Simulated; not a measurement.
**Single-point calculation, with input and output: EuPdAuSi2 (part 1 of 2)**

EuPdAuSi2 (disordered cell, 15 atoms in the cell), computed with DFT, PBEsol, plane waves, PAW, spin-polarised.

The structure derives from a Materials Project entry. Figures and captions count atoms from 1; the log counts them from 0 in places.

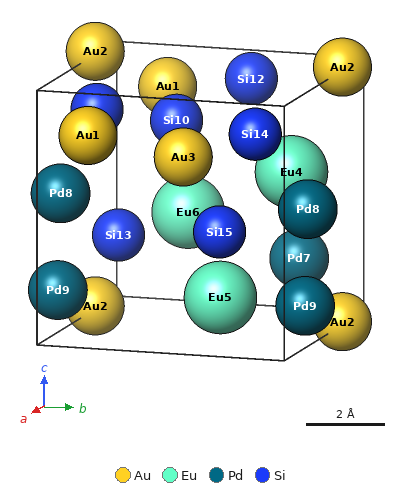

*The input geometry (spheres-only view of the cell of the calculation, seen slightly off an axis; atoms are numbered from 1 in the order of the input). An atom can appear more than once, as a periodic image.*

**Summary**

| quantity | value |
| --- | --- |
| outcome | converged |
| electrons treated | 186 |
| free energy | −89468.9893 eV |
| Fermi energy | 13.396 eV |
| gap on the k-point mesh | none (metallic) |
| net moment of the cell | 20.44 μB |
| integrated absolute moment | 21.02 μB |
| pressure | 0.31 GPa |
| largest force (length of the vector) | 1.092 eV/Å |
| hardware | 8 threads of Arm Neoverse V2, 24 GiB of memory available, shared host |
| wall time | 17 s (CPU time 2.1 min) |
| peak memory | 1.8 GiB |

Settings chosen away from the usual ones: basis.xc_grid set to 4. Spin–orbit coupling is left out, which matters for Au.

**The input**
```yaml
crystal:
  lattice:
    - [6.6668289647, 0.0, 0.0]
    - [0.0, 6.6668289647, 0.0]
    - [0.0, 0.0, 6.6668289647]
  atoms:
    - { symbol: Au, position: [0.0307436089, 0.2164718202, 0.8424312192] }
    - { symbol: Au, position: [0.3445363027, 0.0245088729, 0.0290080463] }
    - { symbol: Au, position: [0.7197424172, 0.501412348, 0.7156495989] }
    - { symbol: Eu, position: [0.3538072454, 0.821321857, 0.6067365146], spin: 7.32 }
    - { symbol: Eu, position: [0.5648483388, 0.601991981, 0.1402792599], spin: 7.36 }
    - { symbol: Eu, position: [0.0874219041, 0.3176466028, 0.3660985496], spin: 7.34 }
    - { symbol: Pd, position: [0.1091085558, 0.7738147086, 0.2165718513] }
    - { symbol: Pd, position: [0.7777155528, 0.0238360133, 0.5544616637] }
    - { symbol: Pd, position: [0.7759321046, 0.0123979754, 0.1736133405] }
    - { symbol: Si, position: [0.3764028654, 0.363720683, 0.7850896213] }
    - { symbol: Si, position: [0.6514072712, 0.130696082, 0.8662955418] }
    - { symbol: Si, position: [0.1286445019, 0.586427219, 0.9152894656] }
    - { symbol: Si, position: [0.5099258476, 0.1721024413, 0.3485247913] }
    - { symbol: Si, position: [0.8948988444, 0.8490980082, 0.8606934205] }
    - { symbol: Si, position: [0.8883017207, 0.702668014, 0.4664623481] }
basis:
  ecutwfc: 420
  xc_grid: 4
kpoints:
  mp_grid: { grid: [2, 2, 2] }
hamiltonian:
  xc: pbesol
scf:
  occupations: { method: gaussian, width: 0.05 }
  lower_state_search: "off"
output:
  forces: true
  eigenvalues: true
  stress: true
magnetization:
  spin_polarized: true
```

Command:
```bash
dft run input.yaml --threads 8 --pin off --max-ram 14336MiB --backend cpu --events-out ev --progress --plain --runs-dir out
```

**Output**
```
Engine: dft, aarch64-unknown-linux-gnu
Pseudopotentials: kind: paw
Pseudopotential: Au, paw, valence charge 19, recommended cutoff 420 eV (normal), Au.paw
Pseudopotential: Eu, paw, valence charge 17, recommended cutoff 420 eV (normal), Eu.paw
Pseudopotential: Pd, paw, valence charge 18, recommended cutoff 420 eV (normal), Pd.paw
Pseudopotential: Si, paw, valence charge 4, recommended cutoff 420 eV (normal), Si.paw
Functional definition: PBEsol
  exchange = pbesol_x
  correlation = pbesol_c
Crystal: 15 atoms, lattice volume = 296.318 Å³
Basis set: ecut = 420 eV, 5743 PW (Γ), exchange–correlation on 180×180×180 points (64 copies of the dense FFT grid, shifted against one another)
Bands: 125, of which v1, the nominal top of the filled ones, is band 93 counted from 1 (92 counted from 0)
Symmetry: 1 space group operations
Space group: P1 (ITA 1), of the structure as read, at distance tolerance 6.7e-5 Å
Magnetic group: BNS 1.1 (UNI 1), of the structure as read, at distance tolerance 6.7e-5 Å
k-points: 8
Non-local potential: Au, projectors of the file, l = 0: 3, l = 1: 2, l = 2: 2, l = 3: 1
Non-local potential: Eu, projectors of the file, l = 0: 3, l = 1: 2, l = 2: 2, l = 3: 3
Non-local potential: Pd, projectors of the file, l = 0: 2, l = 1: 2, l = 2: 2, l = 3: 1
Non-local potential: Si, projectors of the file, l = 0: 2, l = 1: 2, l = 2: 2
PAW form: soft (Blöchl's): semilocal exchange-correlation on the pseudo side does not see the compensation charge
PAW frozen core: Au, regenerated for the run's functional, and the local potential with it (the file was generated under x = pbe(κ = 0.804, μ = 0.2195149727645171), c = pbe(β = 0.06672455060314922))
PAW frozen core: Eu, regenerated for the run's functional, and the local potential with it (the file was generated under x = pbe(κ = 0.804, μ = 0.2195149727645171), c = pbe(β = 0.06672455060314922))
PAW frozen core: Pd, regenerated for the run's functional, and the local potential with it (the file was generated under x = pbe(κ = 0.804, μ = 0.2195149727645171), c = pbe(β = 0.06672455060314922))
PAW frozen core: Si, regenerated for the run's functional, and the local potential with it (the file was generated under x = pbe(κ = 0.804, μ = 0.2195149727645171), c = pbe(β = 0.06672455060314922))
PAW one-centre angular grid: Au, 590 points (default); XC on 64 Gauss nodes
PAW one-centre angular grid: Eu, 590 points (default); XC on 64 Gauss nodes
PAW one-centre angular grid: Pd, 590 points (default); XC on 64 Gauss nodes
PAW one-centre angular grid: Si, 110 points (default); XC on 64 Gauss nodes
Initial density: superposition of atomic densities (chi_scale 0.1, normalization cell, long waves kept (reshape's long-wave potential 0.18 eV rms))
Starting moments: Σ|m| = 22.02 μB on 3 of 15 sites
Initial wavefunctions: pseudopotential atomic-orbital guess
Functional: x = pbesol(κ = 0.804, μ = 0.12345679012345678), c = pbesol(β = 0.046)
SCF iter   1: F=—  HF=-89504.419378 eV  |F-HF|=—  |Δ(HF+E_count)|=         —  Δρ=3.93e-1 (↑2.49e-1 ↓3.93e-1)  dr2=1.77e3  dr2_m=3.06e1  M=7.260 μB ∫|m|=7.717 μB  β_m=0.30  ethr=3.10e-3  ⟨swp⟩=6.1  Hψ=7738  notcnv=0  defer=1
preconditioner: auto → Kerker (q_TF=auto, 2.525 Å⁻¹)  [metal: Δε(μ)=0.002 eV  Ē_g=7.645 eV  σ=0.050 eV  W_gap=0.02  n_scr=80 (ndim 8)  ℏωp=24.8 eV  f_vac=0.000  D(μ)=73.70/eV (n_scr^D=1502)]
spin=Collinear: Kerker preconditioning applied to the charge; magnetization (m = ρ↑ − ρ↓) channel mixes plain (no charge-response kernel on spin).
SCF iter   2: F=—  HF=-89735.551349 eV  |F-HF|=—  |Δ(HF+E_count)|=    2.31e2  Δρ=4.94e-1 (↑4.94e-1 ↓2.48e-1)  dr2=1.70e3  dr2_m=4.87e1  M=2.482 μB ∫|m|=2.591 μB  β_m=0.30  ethr=3.10e-3  ⟨swp⟩=9.4  Hψ=6139  notcnv=0  defer=275
SCF iter   3: F=—  HF=-89506.378654 eV  |F-HF|=—  |Δ(HF+E_count)|=    2.29e2  Δρ=3.53e-1 (↑3.53e-1 ↓2.27e-1)  dr2=9.16e2  dr2_m=5.33e1  M=8.419 μB ∫|m|=8.778 μB  β_m=0.30  ethr=3.10e-3  ⟨swp⟩=5.8  Hψ=5227  notcnv=0  defer=295
SCF iter   4: F=—  HF=-89490.501891 eV  |F-HF|=—  |Δ(HF+E_count)|=    1.59e1  Δρ=3.64e-1 (↑3.64e-1 ↓2.37e-1)  dr2=1.12e3  dr2_m=5.32e1  M=6.035 μB ∫|m|=6.300 μB  β_m=0.30  ethr=3.10e-3  ⟨swp⟩=4.3  Hψ=4037  notcnv=0  defer=300
SCF iter   5: F=—  HF=-89514.885683 eV  |F-HF|=—  |Δ(HF+E_count)|=    2.44e1  Δρ=3.35e-1 (↑2.34e-1 ↓3.35e-1)  dr2=8.60e2  dr2_m=5.92e1  M=11.119 μB ∫|m|=11.273 μB  β_m=0.30  ethr=3.10e-3  ⟨swp⟩=4.0  Hψ=5270  notcnv=0  defer=284
SCF iter   6: F=—  HF=-89481.248226 eV  |F-HF|=—  |Δ(HF+E_count)|=    3.36e1  Δρ=2.89e-1 (↑2.75e-1 ↓2.89e-1)  dr2=9.60e2  dr2_m=2.74e1  M=9.297 μB ∫|m|=9.645 μB  β_m=0.30  ethr=3.10e-3  ⟨swp⟩=3.4  Hψ=4332  notcnv=0  defer=271
SCF iter   7: F=—  HF=-89509.053882 eV  |F-HF|=—  |Δ(HF+E_count)|=    2.78e1  Δρ=3.11e-1 (↑3.11e-1 ↓2.24e-1)  dr2=9.14e2  dr2_m=1.64e1  M=7.737 μB ∫|m|=7.969 μB  β_m=0.30  ethr=3.10e-3  ⟨swp⟩=6.4  Hψ=4739  notcnv=0  defer=293
SCF iter   8: F=—  HF=-89464.928899 eV  |F-HF|=—  |Δ(HF+E_count)|=    4.41e1  Δρ=2.54e-1 (↑2.54e-1 ↓2.02e-1)  dr2=7.20e2  dr2_m=9.92e0  M=9.659 μB ∫|m|=9.791 μB  β_m=0.30  ethr=3.10e-3  ⟨swp⟩=4.0  Hψ=4201  notcnv=0  defer=284
SCF iter   9: F=—  HF=-89496.672161 eV  |F-HF|=—  |Δ(HF+E_count)|=    3.17e1  Δρ=2.86e-1 (↑2.86e-1 ↓2.26e-1)  dr2=8.72e2  dr2_m=5.79e0  M=7.694 μB ∫|m|=7.864 μB  β_m=0.30  ethr=3.10e-3  ⟨swp⟩=9.1  Hψ=4888  notcnv=0  defer=285
SCF iter  10: F=—  HF=-89481.315084 eV  |F-HF|=—  |Δ(HF+E_count)|=    1.54e1  Δρ=3.10e-1 (↑3.10e-1 ↓2.66e-1)  dr2=8.00e2  dr2_m=7.50e1  M=10.458 μB ∫|m|=10.564 μB  β_m=0.30  ethr=3.10e-3  ⟨swp⟩=4.2  Hψ=4740  notcnv=0  defer=296
SCF iter  11: F=—  HF=-89463.652422 eV  |F-HF|=—  |Δ(HF+E_count)|=    1.77e1  Δρ=1.98e-1 (↑1.98e-1 ↓1.91e-1)  dr2=3.24e2  dr2_m=4.07e1  M=14.695 μB ∫|m|=14.870 μB  β_m=1.00  ethr=3.10e-3  ⟨swp⟩=4.9  Hψ=4397  notcnv=0  defer=247
SCF iter  12: F=—  HF=-89464.459349 eV  |F-HF|=—  |Δ(HF+E_count)|=   8.07e-1  Δρ=2.16e-1 (↑1.99e-1 ↓2.16e-1)  dr2=5.97e2  dr2_m=1.79e0  M=14.098 μB ∫|m|=14.346 μB  β_m=0.30  ethr=3.10e-3  ⟨swp⟩=4.1  Hψ=4231  notcnv=0  defer=243
SCF iter  13: F=—  HF=-89460.677769 eV  |F-HF|=—  |Δ(HF+E_count)|=    3.78e0  Δρ=1.42e-1 (↑5.01e-2 ↓1.42e-1)  dr2=1.15e2  dr2_m=8.71e0  M=16.537 μB ∫|m|=16.891 μB  β_m=1.00  ethr=3.10e-3  ⟨swp⟩=4.5  Hψ=4084  notcnv=0  defer=283
SCF iter  14: F=—  HF=-89461.769648 eV  |F-HF|=—  |Δ(HF+E_count)|=    1.09e0  Δρ=1.55e-1 (↑1.55e-1 ↓6.91e-2)  dr2=1.66e2  dr2_m=7.68e0  M=16.306 μB ∫|m|=16.504 μB  β_m=0.30  ethr=3.10e-3  ⟨swp⟩=3.4  Hψ=3843  notcnv=0  defer=243
SCF iter  15: F=—  HF=-89464.591648 eV  |F-HF|=—  |Δ(HF+E_count)|=    2.82e0  Δρ=1.38e-1 (↑1.38e-1 ↓9.93e-2)  dr2=6.97e0  dr2_m=3.80e1  M=20.724 μB ∫|m|=21.130 μB  β_m=1.00  ethr=3.10e-3  ⟨swp⟩=2.5  Hψ=3608  notcnv=0  defer=248
SCF iter  16: F=—  HF=-89458.652806 eV  |F-HF|=—  |Δ(HF+E_count)|=    5.94e0  Δρ=4.17e-2 (↑4.17e-2 ↓1.33e-2)  dr2=3.51e0  dr2_m=1.90e0  M=21.035 μB ∫|m|=21.416 μB  β_m=0.30  ethr=3.10e-3  ⟨swp⟩=3.5  Hψ=3903  notcnv=0  defer=241
Mixer restart at iter 16: flushing history
spin-set hold released at iteration 16 (site moments' squared step at or under half its running peak, from the soft ceiling on): the magnetisation degrees of freedom join the quasi-Newton model from the next iteration; the mixer history was flushed
SCF iter  17: F=—  HF=-89463.115547 eV  |F-HF|=—  |Δ(HF+E_count)|=    4.46e0  Δρ=1.92e-2 (↑1.92e-2 ↓8.92e-3)  dr2=1.04e0  dr2_m=3.65e-1  M=20.110 μB ∫|m|=20.624 μB  β_m=0.44  ethr=1.89e-3  ⟨swp⟩=4.5  Hψ=4587  notcnv=0  defer=272
SCF iter  18: F=—  HF=-89469.462163 eV  |F-HF|=—  |Δ(HF+E_count)|=    6.35e0  Δρ=4.43e-2 (↑4.43e-2 ↓4.19e-3)  dr2=6.18e0  dr2_m=1.29e0  M=21.123 μB ∫|m|=21.463 μB  β_m=0.41  ethr=5.59e-4  ⟨swp⟩=4.9  Hψ=5394  notcnv=0  defer=271
SCF iter  19: F=—  HF=-89469.344205 eV  |F-HF|=—  |Δ(HF+E_count)|=   1.18e-1  Δρ=2.59e-2 (↑2.59e-2 ↓3.40e-3)  dr2=2.42e0  dr2_m=4.15e-1  M=20.932 μB ∫|m|=21.312 μB  β_m=0.58  ethr=5.59e-4  ⟨swp⟩=4.8  Hψ=5131  notcnv=0  defer=255
SCF iter  20: F=—  HF=-89469.102763 eV  |F-HF|=—  |Δ(HF+E_count)|=   2.41e-1  Δρ=1.77e-2 (↑1.77e-2 ↓2.48e-3)  dr2=1.18e0  dr2_m=1.96e-1  M=20.960 μB ∫|m|=21.371 μB  β_m=0.45  ethr=5.59e-4  ⟨swp⟩=5.4  Hψ=4540  notcnv=0  defer=263
SCF iter  21: F=—  HF=-89469.045860 eV  |F-HF|=—  |Δ(HF+E_count)|=   5.69e-2  Δρ=1.49e-2 (↑1.49e-2 ↓2.11e-3)  dr2=8.92e-1  dr2_m=1.43e-1  M=20.622 μB ∫|m|=21.097 μB  β_m=0.48  ethr=5.59e-4  ⟨swp⟩=5.1  Hψ=2590  notcnv=0  defer=259
SCF iter  22: F=—  HF=-89468.995932 eV  |F-HF|=—  |Δ(HF+E_count)|=   4.99e-2  Δρ=8.50e-3 (↑8.50e-3 ↓7.50e-4)  dr2=2.32e-1  dr2_m=5.04e-2  M=20.462 μB ∫|m|=21.003 μB  β_m=0.48  ethr=4.80e-4  ⟨swp⟩=5.3  Hψ=3055  notcnv=0  defer=262
SCF iter  23: F=—  HF=-89469.000327 eV  |F-HF|=—  |Δ(HF+E_count)|=   4.40e-3  Δρ=8.66e-3 (↑8.66e-3 ↓8.14e-4)  dr2=2.43e-1  dr2_m=5.66e-2  M=20.524 μB ∫|m|=21.034 μB  β_m=0.38  ethr=1.25e-4  ⟨swp⟩=5.2  Hψ=3494  notcnv=0  defer=258
SCF iter  24: F=—  HF=-89468.993479 eV  |F-HF|=—  |Δ(HF+E_count)|=   6.85e-3  Δρ=5.49e-3 (↑5.49e-3 ↓4.79e-4)  dr2=1.01e-1  dr2_m=2.24e-2  M=20.492 μB ∫|m|=21.022 μB  β_m=0.57  ethr=1.25e-4  ⟨swp⟩=4.2  Hψ=2192  notcnv=0  defer=252
SCF iter  25: F=—  HF=-89468.990668 eV  |F-HF|=—  |Δ(HF+E_count)|=   2.81e-3  Δρ=2.81e-3 (↑2.81e-3 ↓2.39e-4)  dr2=2.86e-2  dr2_m=5.72e-3  M=20.461 μB ∫|m|=21.013 μB  β_m=0.61  ethr=5.44e-5  ⟨swp⟩=3.3  Hψ=2206  notcnv=0  defer=258
SCF iter  26: F=—  HF=-89468.989561 eV  |F-HF|=—  |Δ(HF+E_count)|=   1.11e-3  Δρ=8.51e-4 (↑8.51e-4 ↓9.74e-5)  dr2=2.32e-3  dr2_m=4.85e-4  M=20.422 μB ∫|m|=20.990 μB  β_m=0.58  ethr=1.54e-5  ⟨swp⟩=4.0  Hψ=2203  notcnv=0  defer=260
SCF iter  27: F=—  HF=-89468.989544 eV  |F-HF|=—  |Δ(HF+E_count)|=   1.76e-5  Δρ=8.64e-4 (↑8.64e-4 ↓4.56e-5)  dr2=2.71e-3  dr2_m=5.12e-4  M=20.452 μB ∫|m|=21.018 μB  β_m=0.58  ethr=1.25e-6  ⟨swp⟩=2.8  Hψ=2563  notcnv=0  defer=259
SCF iter  28: F=—  HF=-89468.989412 eV  |F-HF|=—  |Δ(HF+E_count)|=   1.32e-4  Δρ=1.20e-4 (↑1.20e-4 ↓2.12e-5)  dr2=5.31e-5  dr2_m=1.00e-5  M=20.445 μB ∫|m|=21.012 μB  β_m=0.79  ethr=1.25e-6  ⟨swp⟩=1.8  Hψ=1941  notcnv=0  defer=260
SCF iter  29: F=—  HF=-89468.989280 eV  |F-HF|=—  |Δ(HF+E_count)|=   1.32e-4  Δρ=9.61e-5 (↑9.61e-5 ↓9.85e-6)  dr2=3.55e-5  dr2_m=6.36e-6  M=20.442 μB ∫|m|=21.011 μB  β_m=0.65  ethr=2.86e-8  ⟨swp⟩=2.1  Hψ=2066  notcnv=0  defer=258
SCF iter  30: F=—  HF=-89468.989279 eV  |F-HF|=—  |Δ(HF+E_count)|=   1.01e-6  Δρ=4.43e-5 (↑4.43e-5 ↓4.75e-6)  dr2=7.87e-6  dr2_m=1.26e-6  M=20.441 μB ∫|m|=21.010 μB  β_m=0.56  ethr=1.91e-8  ⟨swp⟩=1.6  Hψ=1797  notcnv=0  defer=258
SCF iter  31: F=—  HF=-89468.989278 eV  |F-HF|=—  |Δ(HF+E_count)|=   3.16e-7  Δρ=1.06e-5 (↑1.06e-5 ↓2.69e-6)  dr2=5.16e-7  dr2_m=7.64e-8  M=20.442 μB ∫|m|=21.011 μB  β_m=0.78  ethr=4.23e-9  ⟨swp⟩=1.2  Hψ=1783  notcnv=0  defer=257
SCF iter  32: F=—  HF=-89468.989278 eV  |F-HF|=—  |Δ(HF+E_count)|=   6.87e-9  Δρ=6.59e-6 (↑6.59e-6 ↓1.94e-6)  dr2=2.25e-7  dr2_m=2.72e-8  M=20.442 μB ∫|m|=21.011 μB  β_m=0.65  ethr=2.77e-10  ⟨swp⟩=1.9  Hψ=2085  notcnv=0  defer=257
SCF iter  33: F=-89468.989278 eV  HF=-89468.989278 eV  |F-HF|=4.88e-8  |Δ(HF+E_count)|=   1.26e-8  Δρ=3.63e-6 (↑3.63e-6 ↓7.09e-7)  dr2=4.97e-8  dr2_m=9.33e-9  M=20.442 μB ∫|m|=21.011 μB  ethr=5.38e-11  ⟨swp⟩=12.9  Hψ=11453  notcnv=0
SCF 1 converged in 33 iterations: F = -89468.989278 eV  dr2 = 4.97e-8
  greatest PAW one-centre occupation: 1.001 electrons in one spin orbital (limit 2), on the Au atom at site 0 (counted from 0), in its partial waves of l = 0
```

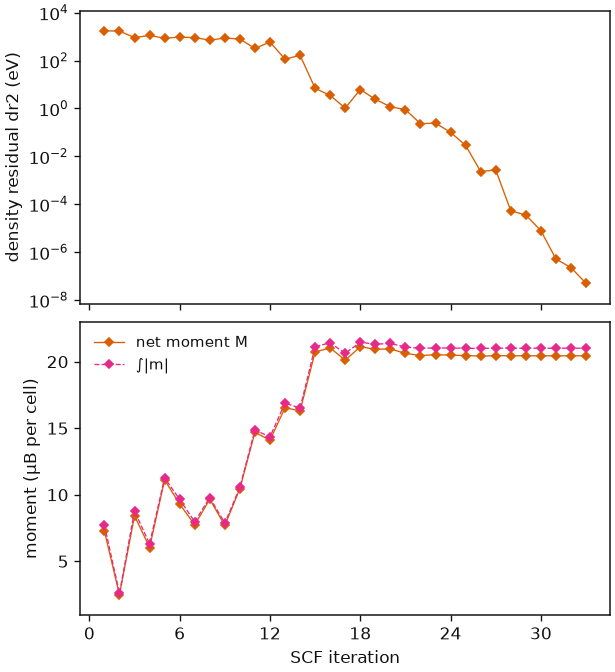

*Convergence of the self-consistent field: density residual dr2 and magnetic moment against the SCF iteration.*

The residual comes down, with one marked jump up, by a factor of about 6, at step 18. The net moment goes from 7.3 to 20.4 μB per cell, with excursions between 2.5 and 21.1 on the way.
